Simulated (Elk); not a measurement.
# NaCoO2: which magnetic order is lowest

Aim: find out whether NaCoO2 carries moments, and which collinear order costs least.

Calculated with Elk 11.2.3 (patched build); PBE with U = 3.50 eV on Co d; all-electron APW+lo, Dirac cores, scalar-relativistic bands.

## Step 1: Starting point

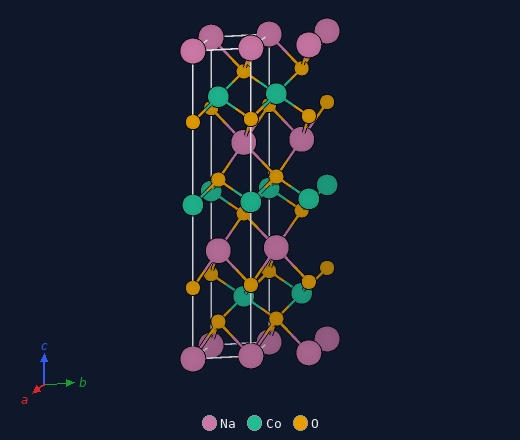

The cell as given, slightly off an axis (sodium pink, cobalt teal, oxygen orange). 1×2×1 cells are drawn. This picture shows the conventional cell, with its axes. Bonds to atoms that aren't drawn are left out. Some periodic images of atoms are drawn too.

The cell comes from a database of computed structures and need not be the stable phase.

## Step 2: Order 1, typed as ferro +

Parallel moments need no larger cell; this start tests for a ferromagnetic state only. A Hubbard U of customary size acts on the open shell; it was not fitted to this crystal.

The last three numbers of an atom's line are a seed field in its sphere. It points against the wanted moment and shrinks by the factor reducebf each loop.

File elk.in:

```
tasks
  0

xctype
  20

rgkmax
  7.0

nempty
  8

swidth
  0.001837

reducebf
  0.6

epsengy
  1e-05

maxscl
  100

lmaxi
  3

lmaxo
  10

lmaxapw
  10

spinpol
  .true.

sppath
  './'

avec
  2.72249929233 1.57183569920 9.72576867628
  -2.72249929233 1.57183569920 9.72576867628
  0.00000000000 -3.14367139859 9.72576867628

atoms
  3
  'Na.in'
  1
  0.0000000000 0.0000000000 0.0000000000   0.000000 0.000000 0.000000
  'Co.in'
  1
  0.5000000000 0.5000000000 0.5000000000   0.000000 0.000000 -0.300000
  'O.in'
  2
  0.2305929400 0.2305929400 0.2305929400   0.000000 0.000000 0.000000
  0.7694070600 0.7694070600 0.7694070600   0.000000 0.000000 0.000000

ngridk
  10 10 10

dft+u
  1 1
  2 2 0.128623 0.000000
```

Command:

```bash
$ OMP_NUM_THREADS=16 elk
```

Numbers of over 12 decimals in the logs are rounded to 6 here.

What it wrote:

```text
Warning(init1): few empty states an atom for a second variation :    8.000000000
 they are its basis, with spin, DFT+U, afieldc (12 by default), in Hartree-Fock and RDMFT; 30 and more for pressures
Warning(gndstate): core states of species 2 leak from the muffin-tin :   0.2629395089E-02

--- INFO.OUT ---
┌─────────────────────────┐
│ Elk code version 11.2.3 │
└─────────────────────────┘

All units are atomic (Hartree, Bohr, etc.)

┌─────────────────────────────────────────────────┐
│ Ground-state run starting from atomic densities │
└─────────────────────────────────────────────────┘

Lattice vectors :
   2.722499292       1.571835699       9.725768676
  -2.722499292       1.571835699       9.725768676
   0.000000000      -3.143671399       9.725768676

Reciprocal lattice vectors :
   1.153936995      0.6662258350      0.2153449431
  -1.153936995      0.6662258350      0.2153449431
 -0.1784727929E-17  -1.332451670      0.2153449431

Unit cell volume      :    249.7181506
Brillouin zone volume :   0.9933207211

Muffin-tin inner radius fraction :   0.1000000000E-01

Nuclei treated as point charges

Species : 1 (Na)
 parameters loaded from : Na.in
 name : sodium
 nuclear charge    :   -11.00000000
 electronic charge :    11.00000000
 atomic mass :    41907.78703
 muffin-tin radius :    2.200000000
 number of radial points in muffin-tin :    793
 inner part over the whole radius :   0.9883648912E-02
 number on inner part of muffin-tin    :    551
 approximate nuclear radius :   0.5574345702E-04
 number of mesh points to nuclear radius :    238
 atomic positions (lattice), magnetic fields (Cartesian) :
  1 :   0.00000000  0.00000000  0.00000000    0.00000000  0.00000000  0.00000000

Species : 2 (Co)
 parameters loaded from : Co.in
 name : cobalt
 nuclear charge    :   -27.00000000
 electronic charge :    27.00000000
 atomic mass :    107428.6517
 muffin-tin radius :    2.060203439
 number of radial points in muffin-tin :    993
 inner part over the whole radius :   0.9978532713E-02
 number on inner part of muffin-tin    :    698
 approximate nuclear radius :   0.7243775530E-04
 number of mesh points to nuclear radius :    336
 atomic positions (lattice), magnetic fields (Cartesian) :
  1 :   0.50000000  0.50000000  0.50000000    0.00000000  0.00000000 -0.30000000

Species : 3 (O)
 parameters loaded from : O.in
 name : oxygen
 nuclear charge    :   -8.000000000
 electronic charge :    8.000000000
 atomic mass :    29165.12205
 muffin-tin radius :    1.545152579
 number of radial points in muffin-tin :    593
 inner part over the whole radius :   0.9942448920E-02
 number on inner part of muffin-tin    :    406
 approximate nuclear radius :   0.5115538663E-04
 number of mesh points to nuclear radius :    175
 atomic positions (lattice), magnetic fields (Cartesian) :
  1 :   0.23059294  0.23059294  0.23059294    0.00000000  0.00000000  0.00000000
  2 :  -0.23059294 -0.23059294 -0.23059294    0.00000000  0.00000000  0.00000000

Total number of atoms per unit cell :    4
Total muffin-tin volume :    112.1360037
 ratio of muffin-tin to unit cell volume :   0.4490502730

Spin treatment :
 spin-polarised
 global magnetic field (Cartesian) :    0.000000000       0.000000000       0.000000000
 collinear magnetisation in z-direction

Number of Bravais lattice symmetries :   12
Number of crystal symmetries         :   12
Crystal has inversion symmetry
Real symmetric eigensolver will be used

k-point grid :     10    10    10
k-point offset :    0.000000000       0.000000000       0.000000000
k-point set is reduced with full crystal symmetry group
Total number of k-points :      116

Muffin-tin radius times maximum |G+k| :    7.000000000
 using average radius
Maximum |G+k| for APW functions       :    3.809260220
Maximum (1/2)|G+k|²                   :    7.255231712
Maximum |G| for potential and density :    12.00000000
Constant for pseudocharge density :    7
 order of it for each species :   14  14  14
 order of it for pair densities of each species (exact exchange by exxq0 0: 18) :   14  12   5
Radial integration step length :    1

G-vector grid sizes :     40    40    40
Number of G-vectors :     7321

Maximum angular momentum used for
 APW functions            :   10
 outer part of muffin-tin :   10
 inner part of muffin-tin :    3

Total nuclear charge    :   -54.00000000
Total core charge       :    18.00000000
Total valence charge    :    36.00000000
Total excess charge     :    0.000000000
Total electronic charge :    54.00000000

Effective Wigner radius, rₛ :    1.033528793

Number of empty states         :     32
Total number of valence states :    102
Total number of core states    :     18

Third-order local-orbitals added for an l without core states : T
Total number of local-orbitals :     49

Exchange-correlation functional :     20     0     0
 Perdew-Burke-Ernzerhof, Phys. Rev. Lett. 77, 3865 (1996)
 gradient requirement :    1
 generalised gradient approximation (GGA)

DFT+U calculation
 fully localised limit (FLL)
 see Phys. Rev. B 52, R5467 (1995)
 species : 2 (Co), l = 2, U =   0.12862300, J =   0.00000000

Smearing type :    3
 Fermi-Dirac
Smearing width :   0.1837000000E-02
Effective electronic temperature (K) :    580.0787206

Mixing type :    3
 Broyden mixing, J. Phys. A: Math. Gen. 17, L317 (1984)

Kohn-Sham potential initialised from atomic data

┌──────────────────────────────┐
│ Self-consistent loop started │
└──────────────────────────────┘

┌─────────────────┐
│ Loop number : 1 │
└─────────────────┘

Energies :
 Fermi                       :     0.143063
 sum of occupied eigenvalues :     -968.53260838127
 electron kinetic            :      1725.0920496272
 core electron kinetic       :      1508.6720470097
 Coulomb                     :     -3340.3906537258
 Coulomb potential           :     -2578.4488298215
 nuclear-nuclear             :     -280.96270306415
 electron-nuclear            :     -3550.1872879403
 Hartree                     :      490.75933727866
 Madelung                    :     -2051.1662388150
 xc potential                :     -114.97760215203
 xc effective B-field        :    -0.263013
 external B-field            :      0.000000
 exchange                    :     -89.146263368862
 correlation                 :     -2.205481
 DFT+U                       :     0.311472
 electron entropic           :    -0.69383678870851E-03
 total energy                :     -1706.3395702304
 (external B-field energy excluded from total)

Density of states at Fermi energy :    58.56300258
 (states/Hartree/unit cell)

Estimated indirect band gap :   0.7523598119E-03
 from k-point 51 to k-point 18
Estimated direct band gap   :   0.4961736573E-02
 at k-point 88

[...]
error                       :   0.2741276234E-02

Moments :
 interstitial                :   0.1441867481
 muffin-tins
  species : 1 (Na)
   atom 1                    :   0.1098340959E-01
  species : 2 (Co)
   atom 1                    :    3.459799745
  species : 3 (O)
   atom 1                    :   0.1733915846
   atom 2                    :   0.1733915846
 total in muffin-tins        :    3.817566324
 total moment                :    3.961753072

┌─────────────────┐
│ Loop number : 2 │
└─────────────────┘

Energies :
 Fermi                       :     0.159898
 sum of occupied eigenvalues :     -968.79411459967
 electron kinetic            :      1724.9494795724
 core electron kinetic       :      1508.7299429271
 Coulomb                     :     -3340.5861861301
 Coulomb potential           :     -2578.5475607561
 nuclear-nuclear             :     -280.96270306415
 electron-nuclear            :     -3550.4730219057
 Hartree                     :      490.84953883980
 Madelung                    :     -2051.3124057521
 xc potential                :     -114.93812775665
 xc effective B-field        :    -0.282663
 external B-field            :      0.000000
 exchange                    :     -89.176879980760
 correlation                 :     -2.204256
 DFT+U                       :     0.315134
 electron entropic           :    -0.53559947126075E-03
 total energy                :     -1706.7032447389
 (external B-field energy excluded from total)

Density of states at Fermi energy :    47.84434857
 (states/Hartree/unit cell)

Estimated indirect band gap :   0.1054753540E-03
 from k-point 65 to k-point 42
Estimated direct band gap   :   0.4165223640E-02
 at k-point 15

Charges :
 core                        :    18.00000000
 valence                     :    36.00000000
 interstitial                :    4.241988254
 muffin-tins (core leakage)
  species : 1 (Na)
   atom 1                    :    10.11885081     ( -0.9715866112E-07)
  species : 2 (Co)
   atom 1                    :    24.54405951     (  0.2731105317E-02)
  species : 3 (O)
   atom 1                    :    7.547550709     ( -0.5576201545E-07)
   atom 2                    :    7.547550709     ( -0.5576201545E-07)
 total in muffin-tins        :    49.75801175
 total calculated charge     :    53.99726917
 total charge                :    54.00000000
 error                       :   0.2730830993E-02

Moments :
 interstitial                :   0.1138572880
 muffin-tins
  species : 1 (Na)
   atom 1                    :   0.8327135512E-02
  species : 2 (Co)
   atom 1                    :    3.579622076
  species : 3 (O)
   atom 1                    :   0.1490971934
   atom 2                    :   0.1490971934
 total in muffin-tins        :    3.886143599
 total moment                :    4.000000887

RMS change in Kohn-Sham potential (target) :    2.480222552     (  0.1000000000E-05)
Absolute change in total energy (target)   :   0.3636745085     (  0.1000000000E-04)

[... loops 3 to 25 left out ...]

┌──────────────────┐
│ Loop number : 26 │
└──────────────────┘

Energies :
 Fermi                       :     0.232427
 sum of occupied eigenvalues :     -962.71428178854
 electron kinetic            :      1727.2231204779
 core electron kinetic       :      1508.4877675011
 Coulomb                     :     -3342.6086412834
 Coulomb potential           :     -2571.6682355112
 nuclear-nuclear             :     -280.96270306415
 electron-nuclear            :     -3561.3690186510
 Hartree                     :      499.72308043183
 Madelung                    :     -2056.7745235278
 xc potential                :     -118.14915679818
 xc effective B-field        :    -0.120010
 external B-field            :      0.000000
 exchange                    :     -89.094263321010
 correlation                 :     -2.226238
 DFT+U                       :     0.362893
 electron entropic           :    -0.64261838204274E-03
 total energy                :     -1706.3437709660
 (external B-field energy excluded from total)

Density of states at Fermi energy :    60.37718016
 (states/Hartree/unit cell)

Estimated indirect band gap :   0.2571636999E-03
 from k-point 68 to k-point 29
Estimated direct band gap   :   0.2827998458E-02
 at k-point 25

Charges :
 core                        :    18.00000000
 valence                     :    36.00000000
 interstitial                :    4.438201169
 muffin-tins (core leakage)
  species : 1 (Na)
   atom 1                    :    10.17664653     ( -0.9715865534E-07)
  species : 2 (Co)
   atom 1                    :    25.34893305     (  0.2629395356E-02)
  species : 3 (O)
   atom 1                    :    7.018109624     ( -0.5002705539E-07)
   atom 2                    :    7.018109624     ( -0.5002705539E-07)
 total in muffin-tins        :    49.56179883
 total calculated charge     :    53.99736747
 total charge                :    54.00000000
 error                       :   0.2632525936E-02

Moments :
 interstitial                :   0.4375139999E-01
 muffin-tins
  species : 1 (Na)
   atom 1                    :   0.9774069807E-02
  species : 2 (Co)
   atom 1                    :    2.009363658
  species : 3 (O)
   atom 1                    :  -0.3144529382E-01
   atom 2                    :  -0.3144529382E-01
 total in muffin-tins        :    1.956247141
 total moment                :    1.999998541

RMS change in Kohn-Sham potential (target) :   0.2425190932E-06 (  0.1000000000E-05)
Absolute change in total energy (target)   :   0.3253270506E-05 (  0.1000000000E-04)

Convergence targets achieved

┌──────────────────┐
│ Loop number : 27 │
└──────────────────┘

Energies :
 Fermi                       :     0.232427
 sum of occupied eigenvalues :     -962.71428527306
 electron kinetic            :      1727.2231263669
 core electron kinetic       :      1508.4877665335
 Coulomb                     :     -3342.6086488091
 Coulomb potential           :     -2571.6682319261
 nuclear-nuclear             :     -280.96270306415
 electron-nuclear            :     -3561.3690372646
 Hartree                     :      499.72309151967
 Madelung                    :     -2056.7745328460
 xc potential                :     -118.14916926580
 xc effective B-field        :    -0.120010
 external B-field            :      0.000000
 exchange                    :     -89.094263906537
 correlation                 :     -2.226238
 DFT+U                       :     0.362893
 electron entropic           :    -0.64261828337570E-03
 total energy                :     -1706.3437731612
 (external B-field energy excluded from total)

Density of states at Fermi energy :    60.37716871
 (states/Hartree/unit cell)

Estimated indirect band gap :   0.2571729423E-03
 from k-point 68 to k-point 29
Estimated direct band gap   :   0.2827996071E-02
 at k-point 25

Charges :
 core                        :    18.00000000
 valence                     :    36.00000000
 interstitial                :    4.438201020
 muffin-tins (core leakage)
  species : 1 (Na)
   atom 1                    :    10.17664651     ( -0.9715865401E-07)
  species : 2 (Co)
   atom 1                    :    25.34893349     (  0.2629395089E-02)
  species : 3 (O)
   atom 1                    :    7.018109491     ( -0.5002656556E-07)
   atom 2                    :    7.018109491     ( -0.5002656556E-07)
 total in muffin-tins        :    49.56179898
 total calculated charge     :    53.99736747
 total charge                :    54.00000000
 error                       :   0.2632525675E-02

Moments :
 interstitial                :   0.4375116384E-01
 muffin-tins
  species : 1 (Na)
   atom 1                    :   0.9774059970E-02
  species : 2 (Co)
   atom 1                    :    2.009363708
  species : 3 (O)
   atom 1                    :  -0.3144519540E-01
   atom 2                    :  -0.3144519540E-01
 total in muffin-tins        :    1.956247377
 total moment                :    1.999998541

┌──────────────────────────────┐
│ Self-consistent loop stopped │
└──────────────────────────────┘

Warning : core states of species 2 leak from the muffin-tin :   0.2629395089E-02

Wrote STATE.OUT
```

Wall time 6.9 min (16 threads of Arm Neoverse V2, shared host); peak memory 1.5 GiB.

Spin moment in the muffin-tin sphere by atom:

```
atom  spin moment in the muffin-tin sphere (μB)
 Na1                                       0.01
 Co2                                       2.01
  O3                                      -0.03
  O4                                      -0.03
```

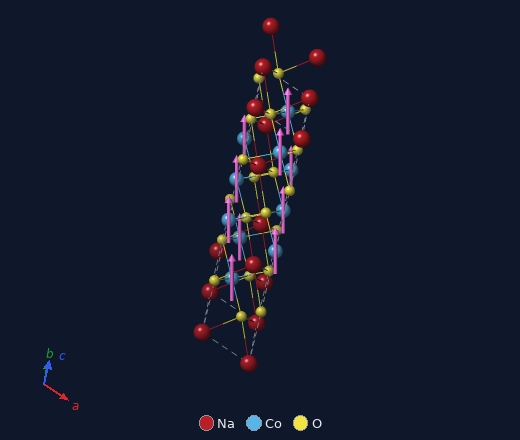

Spin moment in the muffin-tin sphere as arrows, the longest 2.01 μB. Up and down stand for the sign. Arrows give size and sign along the axis of quantisation, drawn up and down the page. Bonds to atoms that aren't drawn are left out. 1×2×1 conventional cells are drawn. Some periodic images of atoms are drawn too.

Read from the output:

- density of states at the Fermi level: 2.219 states/eV/cell
- moment between the spheres: 0.04375 μB
- net moment: 2.000 μB
- final state: ferromagnetic

After 27 cycles the largest moment stands at 2.01 μB.

(Part 1 of 2 ends here.)

[Logs and program files are shortened in this print: banners, set-up blocks, solver, clock and traceback lines can be left out without a mark of their own.]

[Logs are printed without paths, hosts, clocks, repeated set-up lines and the standing remarks that a program may print on its own settings, such as how far it seeks lower states.]

[Hosts, paths, dates, database ids (printed as entryN), source tags and the programs' standing remarks are cut or masked in the printed files.]

[Where a cell is said to come from a database of computed structures, the database is the Materials Project.]
